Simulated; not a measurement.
# Run report: C2H4MgO, geometry relaxation (part 1 of 2)

C2H4MgO, computed with RKS PBE-D4/def2-SVP.

Figures and captions count atoms from 1; the log counts them from 0 in places.

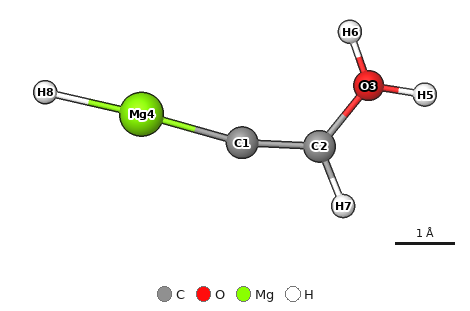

Fig. 1: The starting structure (ball-and-stick view, seen at a tilt; atoms are numbered from 1 in the order of the input). Sticks mark near contacts.

**The input**
```yaml
crystal:
  periodic: [false, false, false]
  atoms:
    - {symbol: C, position_ang: [0.390907, -0.586934, -0.405378]}
    - {symbol: C, position_ang: [0.630164, 0.334590, 0.510153]}
    - {symbol: O, position_ang: [-0.253185, 1.200348, 1.007751]}
    - {symbol: Mg, position_ang: [-0.307950, -1.681161, -1.628066]}
    - {symbol: H, position_ang: [0.024847, 1.841108, 1.680821]}
    - {symbol: H, position_ang: [-1.177934, 1.211216, 0.715141]}
    - {symbol: H, position_ang: [1.662762, 0.357435, 0.868636]}
    - {symbol: H, position_ang: [-0.892318, -2.751565, -2.791852]}
basis:
  gaussian: {orbitals: def2-SVP}
hamiltonian: {xc: pbe, dispersion: d4}
relax: {f_tol: 0.03, max_steps: 250}
```

Run on 2 threads of AMD EPYC 7571, 11 GiB of memory available, shared host.

Run as:
```bash
dft run in.yaml --threads 2 --pin off --events-out ev --progress --plain --max-ram 4352MiB
```

**Log**
```
Functional definition: PBE
  name "PBE"
  cite "Perdew, Burke & Ernzerhof, Phys. Rev. Lett. 77, 3865 (1996) doi:10.1103/PhysRevLett.77.3865"
  parent pbe
  parameter kappa = 0.804
  parameter beta = 0.06672455060314922
  exchange = pbe_x(kappa = kappa, mu = beta*pi^2/3)
  correlation = pbe_c(beta = beta)
870 factors; their error is unknown
mean field evaluation 1: about -9594.8492 eV, gradient 7.4e1 eV
mean field evaluation 2: about -9492.7688 eV, gradient 1.4e2 eV
mean field evaluation 4: about -9609.3615 eV, gradient 2.6e1 eV
mean field evaluation 8: about -9610.8391 eV, gradient 1.8e-1 eV
mean field evaluation 16: about -9610.7944 eV, gradient 2.0e-4 eV
mean field -9610.79444169 eV, -353.1901813017 hartree, gradient 1.7e-5 eV, S^2 0.000000; 0 other end points of the search recorded, 0 dependent functions left out
the calculation of the forces begins
reference -9610.79448683 eV, -353.1901829604 hartree; 18, 18 occupied and 62, 62 virtual orbitals, 870 factors
relax step   1: F+E_penalty+E_count = -9610.91921483 eV  Δ(F+E_penalty+E_count) = +0.000e0 eV  max|allowed force component| = 5.559e0 eV/Å  Δτ_max = 0.0000 Å  (29 SCF iters, accepted)
these checks for a lower state are left out or cut short: starts, cluster_reference, orbital_swaps, neighbouring_geometries, increment
870 factors; their error is unknown
mean field -9611.68566492 eV, -353.2229331513 hartree, gradient 8.4e-6 eV, S^2 0.000000; 0 other end points of the search recorded, 0 dependent functions left out
[... from here on the field's lines of each further geometry are left out, up to the last ...]
relax step   2: F+E_penalty+E_count = -9611.80762680 eV  Δ(F+E_penalty+E_count) = -8.884e-1 eV  max|allowed force component| = 3.840e0 eV/Å  Δτ_max = 0.1176 Å  (32 SCF iters, accepted)
relax step   3: F+E_penalty+E_count = -9612.38528887 eV  Δ(F+E_penalty+E_count) = -5.777e-1 eV  max|allowed force component| = 3.202e0 eV/Å  Δτ_max = 0.2000 Å  (37 SCF iters, accepted)
relax step   4: F+E_penalty+E_count = -9613.11066210 eV  Δ(F+E_penalty+E_count) = -7.254e-1 eV  max|allowed force component| = 2.091e0 eV/Å  Δτ_max = 0.1982 Å  (35 SCF iters, accepted)
relax step   5: F+E_penalty+E_count = -9613.75318899 eV  Δ(F+E_penalty+E_count) = -6.425e-1 eV  max|allowed force component| = 2.368e0 eV/Å  Δτ_max = 0.1999 Å  (34 SCF iters, accepted)
relax step   6: F+E_penalty+E_count = -9614.15708571 eV  Δ(F+E_penalty+E_count) = -4.039e-1 eV  max|allowed force component| = 2.515e0 eV/Å  Δτ_max = 0.1929 Å  (35 SCF iters, accepted)
relax step   7: F+E_penalty+E_count = -9614.46521521 eV  Δ(F+E_penalty+E_count) = -3.081e-1 eV  max|allowed force component| = 5.380e-1 eV/Å  Δτ_max = 0.2000 Å  (29 SCF iters, accepted)
relax step   8: F+E_penalty+E_count = -9614.54244798 eV  Δ(F+E_penalty+E_count) = -7.723e-2 eV  max|allowed force component| = 5.309e-1 eV/Å  Δτ_max = 0.1912 Å  (29 SCF iters, accepted)
relax step   9: F+E_penalty+E_count = -9614.56507980 eV  Δ(F+E_penalty+E_count) = -2.263e-2 eV  max|allowed force component| = 3.014e-1 eV/Å  Δτ_max = 0.0917 Å  (28 SCF iters, accepted)
relax step  10: F+E_penalty+E_count = -9614.57468425 eV  Δ(F+E_penalty+E_count) = -9.604e-3 eV  max|allowed force component| = 7.817e-1 eV/Å  Δτ_max = 0.1951 Å  (28 SCF iters, accepted)
relax step  11: F+E_penalty+E_count = -9614.59425967 eV  Δ(F+E_penalty+E_count) = -1.958e-2 eV  max|allowed force component| = 3.614e-1 eV/Å  Δτ_max = 0.1999 Å  (34 SCF iters, accepted)
relax step  12: F+E_penalty+E_count = -9614.61058083 eV  Δ(F+E_penalty+E_count) = -1.632e-2 eV  max|allowed force component| = 1.147e-1 eV/Å  Δτ_max = 0.1448 Å  (27 SCF iters, accepted)
relax step  13: F+E_penalty+E_count = -9614.62614228 eV  Δ(F+E_penalty+E_count) = -1.556e-2 eV  max|allowed force component| = 2.533e-1 eV/Å  Δτ_max = 0.1336 Å  (29 SCF iters, accepted)
relax step  14: F+E_penalty+E_count = -9614.64526453 eV  Δ(F+E_penalty+E_count) = -1.912e-2 eV  max|allowed force component| = 2.257e-1 eV/Å  Δτ_max = 0.1772 Å  (28 SCF iters, accepted)
relax step  15: F+E_penalty+E_count = -9614.57895292 eV  Δ(F+E_penalty+E_count) = +6.631e-2 eV  max|allowed force component| = 1.950e0 eV/Å  Δτ_max = 0.1951 Å  (33 SCF iters, rejected (line search))
relax step  16: F+E_penalty+E_count = -9614.65786012 eV  Δ(F+E_penalty+E_count) = -1.260e-2 eV  max|allowed force component| = 1.474e-1 eV/Å  Δτ_max = 0.0976 Å  (28 SCF iters, accepted)
relax step  17: F+E_penalty+E_count = -9614.66822268 eV  Δ(F+E_penalty+E_count) = -1.036e-2 eV  max|allowed force component| = 1.173e-1 eV/Å  Δτ_max = 0.1000 Å  (27 SCF iters, accepted)
relax step  18: F+E_penalty+E_count = -9614.68082864 eV  Δ(F+E_penalty+E_count) = -1.261e-2 eV  max|allowed force component| = 7.002e-2 eV/Å  Δτ_max = 0.1500 Å  (28 SCF iters, accepted)
relax step  19: F+E_penalty+E_count = -9614.66907071 eV  Δ(F+E_penalty+E_count) = +1.176e-2 eV  max|allowed force component| = 7.555e-1 eV/Å  Δτ_max = 0.1961 Å  (28 SCF iters, rejected (line search))
relax step  20: F+E_penalty+E_count = -9614.68601514 eV  Δ(F+E_penalty+E_count) = -5.186e-3 eV  max|allowed force component| = 5.986e-2 eV/Å  Δτ_max = 0.0981 Å  (27 SCF iters, accepted)
relax step  21: F+E_penalty+E_count = -9614.68963748 eV  Δ(F+E_penalty+E_count) = -3.622e-3 eV  max|allowed force component| = 1.916e-1 eV/Å  Δτ_max = 0.0962 Å  (28 SCF iters, accepted)
relax step  22: F+E_penalty+E_count = -9614.69115589 eV  Δ(F+E_penalty+E_count) = -1.518e-3 eV  max|allowed force component| = 3.777e-1 eV/Å  Δτ_max = 0.1484 Å  (28 SCF iters, accepted)
relax step  23: F+E_penalty+E_count = -9614.69975433 eV  Δ(F+E_penalty+E_count) = -8.598e-3 eV  max|allowed force component| = 5.852e-1 eV/Å  Δτ_max = 0.1712 Å  (28 SCF iters, accepted)
relax step  24: F+E_penalty+E_count = -9614.70333979 eV  Δ(F+E_penalty+E_count) = -3.585e-3 eV  max|allowed force component| = 2.657e-1 eV/Å  Δτ_max = 0.0413 Å  (27 SCF iters, accepted)
relax step  25: F+E_penalty+E_count = -9614.70780117 eV  Δ(F+E_penalty+E_count) = -4.461e-3 eV  max|allowed force component| = 9.161e-3 eV/Å  Δτ_max = 0.0924 Å  (28 SCF iters, accepted)
relax step  26: F+E_penalty+E_count = -9614.69769607 eV  Δ(F+E_penalty+E_count) = +1.011e-2 eV  max|allowed force component| = 9.493e-1 eV/Å  Δτ_max = 0.1960 Å  (28 SCF iters, rejected (line search))
relax step  27: F+E_penalty+E_count = -9614.70928990 eV  Δ(F+E_penalty+E_count) = -1.489e-3 eV  max|allowed force component| = 1.068e-1 eV/Å  Δτ_max = 0.0956 Å  (28 SCF iters, accepted)
relax step  28: F+E_penalty+E_count = -9614.70905714 eV  Δ(F+E_penalty+E_count) = +2.328e-4 eV  max|allowed force component| = 4.139e-1 eV/Å  Δτ_max = 0.0973 Å  (27 SCF iters, rejected (line search))
relax step  29: F+E_penalty+E_count = -9614.71027078 eV  Δ(F+E_penalty+E_count) = -9.809e-4 eV  max|allowed force component| = 1.815e-1 eV/Å  Δτ_max = 0.0468 Å  (28 SCF iters, accepted)
relax step  30: F+E_penalty+E_count = -9614.71126782 eV  Δ(F+E_penalty+E_count) = -9.970e-4 eV  max|allowed force component| = 8.298e-3 eV/Å  Δτ_max = 0.0375 Å  (27 SCF iters, accepted)
the calculation of the forces begins
reference -9614.62075966 eV, -353.3307958935 hartree; 18, 18 occupied and 62, 62 virtual orbitals, 870 factors
relax step  31: F+E_penalty+E_count = -9614.71174521 eV  Δ(F+E_penalty+E_count) = -4.774e-4 eV  max|allowed force component| = 2.272e-2 eV/Å  Δτ_max = 0.0572 Å  (28 SCF iters, accepted)
```

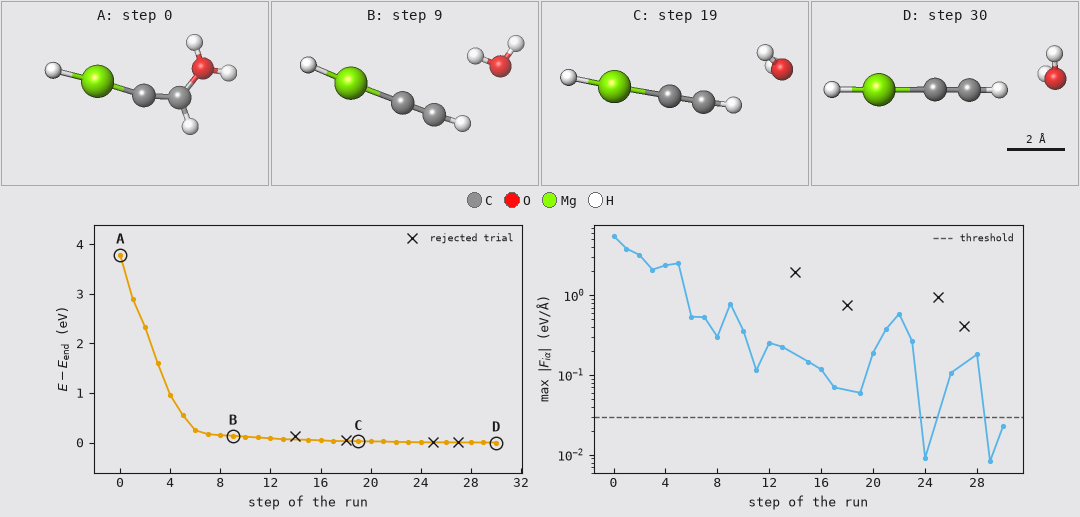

Fig. 2: Frames of the relaxation (ball-and-stick view, seen at a tilt) above the curves, on which the letters mark them (the first geometry is step 0 here and step 1 in the log).

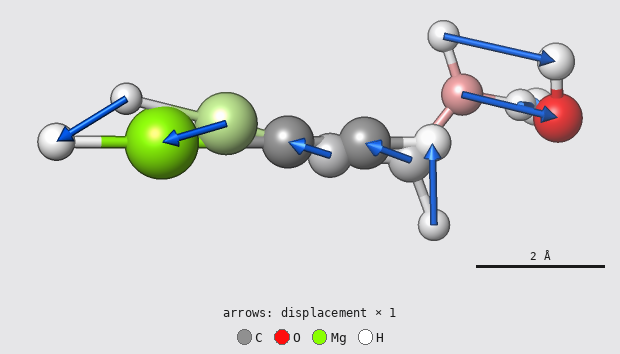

Fig. 3: Start (faint) and end (solid) with the displacements as blue arrows, at true length (ball-and-stick view, seen at a tilt). The two geometries are laid on each other by the best rigid fit. Over 30 geometry steps the energy falls by 3.793 eV. The largest force component goes from 5.6 to 0.023 eV/Å. The line search rejected the trial steps at points 14, 18, 25, 27 (counted from 0) and went back. The largest move after the best rigid fit is that of H6, 1.81 Å. By element the largest moves are H 1.81 Å, O 1.58 Å, Mg 1.08 Å, C 0.85 Å. Among the contacts that change: C2–O3 1.333 → 3.200 Å, C1–Mg4 1.783 → 2.037 Å, C1–C2 1.321 → 1.239 Å, Mg4–H8 1.686 → 1.702 Å. Bonds break: C2–O3 (1.33 → 3.20 Å). Among the angles that change: C1–C2–H7 114.4° → 178.8°, H5–O3–H6 118.4° → 102.6°, C2–C1–Mg4 167.0° → 178.8°. (Atoms are counted from 1 in the order of the input.)

```
870 factors; their error is unknown
mean field -9614.62070809 eV, -353.3307939982 hartree, gradient 9.4e-6 eV, S^2 0.000000; 1 other end points of the search recorded, 0 dependent functions left out
the calculation of the forces begins
reference -9614.62075966 eV, -353.3307958935 hartree; 18, 18 occupied and 62, 62 virtual orbitals, 870 factors
Total energy: -9614.71179678 eV, -353.3341414460 hartree
Atom 0 at     0.127902    -1.016112    -0.941477 Å, force     0.002263     0.002961     0.002356 eV/Å
Atom 1 at     0.306803    -0.171773    -0.053006 Å, force    -0.009295     0.001049     0.000482 eV/Å
Atom 2 at     0.285604     2.125206     2.174429 Å, force    -0.012020    -0.016256     0.005801 eV/Å
Atom 3 at    -0.126041    -2.417408    -2.397678 Å, force    -0.000157    -0.000079     0.001776 eV/Å
Atom 4 at    -0.102652     2.719276     1.504025 Å, force    -0.007180    -0.008280     0.010926 eV/Å
Atom 5 at    -0.502263     1.691626     2.555578 Å, force     0.018655     0.022724    -0.017867 eV/Å
Atom 6 at     0.442121     0.579361     0.729500 Å, force     0.005378    -0.006807    -0.007634 eV/Å
Atom 7 at    -0.354182    -3.585138    -3.614166 Å, force     0.002355     0.004689     0.004160 eV/Å
Dipole moment:    -0.376042     0.205374     0.056180 e Å
```

**Trajectory as extended XYZ (Å, eV, eV/Å), 26 of the 31 frames kept, from step=1 to step=31**
```
8
Properties=species:S:1:pos:R:3:forces:R:3 step=1 energy=-9610.91921
C     0.3909   -0.5869   -0.4054    0.6428   3.4573   3.3515
C     0.6302    0.3346    0.5102    4.0371  -5.5588  -3.7300
O    -0.2532    1.2003    1.0078   -1.7854   2.8854   2.0375
Mg   -0.3080   -1.6812   -1.6281   -1.6161  -2.5684  -2.8622
H     0.0248    1.8411    1.6808    0.4395   1.2878   1.3137
H    -1.1779    1.2112    0.7151   -1.7458  -0.4406  -0.9713
H     1.6628    0.3574    0.8686    0.1405   1.1658   1.1052
H    -0.8923   -2.7516   -2.7919   -0.1127  -0.2285  -0.2444
8
Properties=species:S:1:pos:R:3:forces:R:3 step=2 energy=-9611.80763
C     0.4103   -0.5857   -0.3979    0.1308   1.9483   1.8129
C     0.6873    0.3188    0.5144    2.7874  -3.8395  -2.5766
O    -0.2502    1.2255    1.0316   -1.4564   2.1539   1.4806
Mg   -0.3499   -1.7279   -1.6843   -0.7899  -1.2653  -1.4080
H     0.0088    1.8950    1.7246    0.0256   0.4961   0.4591
H    -1.1935    1.2007    0.7005   -0.3443  -0.3431  -0.4244
H     1.7052    0.4211    0.9404   -0.3502   0.8351   0.6441
H    -0.9407   -2.8225   -2.8721   -0.0031   0.0146   0.0123
8
Properties=species:S:1:pos:R:3:forces:R:3 step=3 energy=-9612.38529
C     0.4598   -0.5986   -0.3935   -1.3497  -1.3609  -1.6781
C     0.7697    0.2429    0.4724    3.2017  -0.1827   0.8814
O    -0.2007    1.2659    1.0846   -1.8935   1.8961   1.1035
Mg   -0.3800   -1.7648   -1.7276   -0.2743  -0.5301  -0.5713
H    -0.1413    2.0134    1.7834   -0.0293  -0.3663  -0.3427
H    -1.0777    1.1096    0.6553   -0.4294   0.1224  -0.0290
H     1.6770    0.4985    1.0014    0.7314   0.3098   0.5207
H    -1.0296   -2.8420   -2.9187    0.0432   0.1115   0.1155
8
Properties=species:S:1:pos:R:3:forces:R:3 step=5 energy=-9613.75319
C     0.5386   -0.7283   -0.4857    0.2688   1.1232   1.1087
C     1.0238    0.0549    0.3848    0.9132  -2.1295  -1.6368
O    -0.2486    1.4499    1.2362   -1.3337   2.3678   1.7155
Mg   -0.3953   -1.8945   -1.8505    0.1787   0.1344   0.1805
H    -0.4528    2.2377    1.8853    0.1072  -1.6472  -1.4621
H    -1.0809    1.2221    0.7565    0.3291   0.2700   0.3532
H     1.8064    0.4728    1.0203   -0.3204   0.0400  -0.0683
H    -1.1140   -2.8896   -2.9895   -0.1430  -0.1586  -0.1908
8
Properties=species:S:1:pos:R:3:forces:R:3 step=6 energy=-9614.15709
C     0.5985   -0.8080   -0.5385    0.3391   0.8208   0.8570
C     1.1473   -0.0670    0.3143    0.4979  -1.1956  -0.9240
O    -0.2751    1.5576    1.3254   -1.3387   2.5154   1.8480
Mg   -0.3750   -1.9597   -1.9031    0.2244   0.2063   0.2607
H    -0.6063    2.3447    1.9323    0.8344  -1.8856  -1.4407
H    -1.1027    1.3358    0.8526    0.1777  -0.1363  -0.0657
H     1.8399    0.4387    1.0003   -0.5605  -0.1316  -0.3027
H    -1.1493   -2.9171   -3.0261   -0.1743  -0.1933  -0.2326
8
Properties=species:S:1:pos:R:3:forces:R:3 step=7 energy=-9614.46522
C     0.6508   -0.8831   -0.5892    0.2582   0.4908   0.5380
C     1.2319   -0.1716    0.2493    0.3925  -0.2257  -0.0962
O    -0.3250    1.7084    1.4470    0.2001  -0.2453  -0.1566
Mg   -0.3404   -2.0010   -1.9296   -0.0598  -0.1162  -0.1242
H    -0.7228    2.4181    1.9602   -0.2934   0.4916   0.3497
H    -1.0659    1.3815    0.9060    0.0766  -0.0909  -0.0575
H     1.8309    0.4069    0.9663   -0.4926  -0.2192  -0.3488
H    -1.1821   -2.9341   -3.0528   -0.0816  -0.0852  -0.1045
```
